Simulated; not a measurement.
# CsH: Seebeck coefficient of holes and electrons

CsH (space group Pm3̄m, No. 221), a = 3.630 Å. The bands were computed in the unnamed code with LDA on 18 × 18 × 18 k-points. The curves assume rigid bands and one relaxation time τ for all carriers.

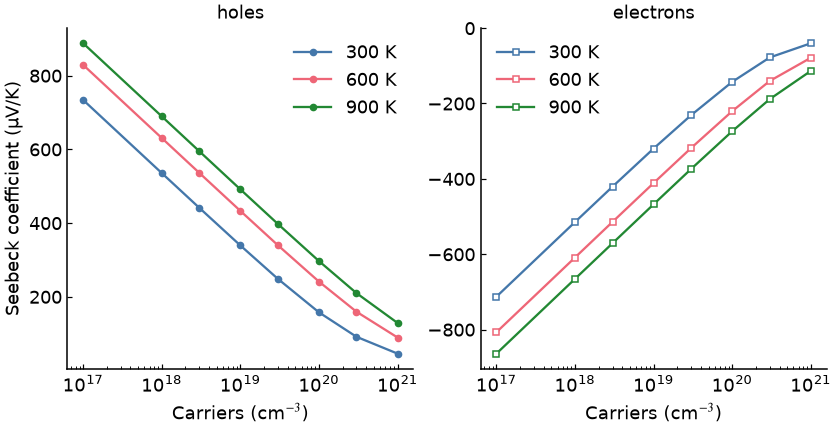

## Exercises

1. Which carriers give the larger |S| at 300 K and 10²⁰ cm⁻³?
2. What is S of electrons at 10¹⁹ cm⁻³ and 300 K?
3. What does heating to 900 K do to it?
4. Why does |S| fall with doping?

## Answers

1. Holes: 158 µV/K against 143 µV/K.
2. About −320 µV/K.
3. |S| rises to 468 µV/K.
4. More carriers bring the Fermi level closer to the band of the electrons or into it, so that each carries less energy relative to the Fermi level.

Whether CsH takes this structure at room conditions isn't tested here.

Wall times in the study that this comes from, which may hold more runs than are used here (unnamed code, LDA, CsH, 2 atoms, cutoff 420 eV), all on 4 threads of Arm Neoverse V1, shared host:

| run | k-mesh | dense mesh | wall time |
| --- | --- | --- | --- |
| SCF | 6×6×6 | – | 0.4 s |
| SCF | 8×8×8 | – | 0.58 s |
| SCF, dense-mesh levels and bands, from a saved state | 8×8×8 | 18×18×18 | 1.9 s |
| SCF and states at listed k-points, from a saved state | 8×8×8 | – | 1.9 s |
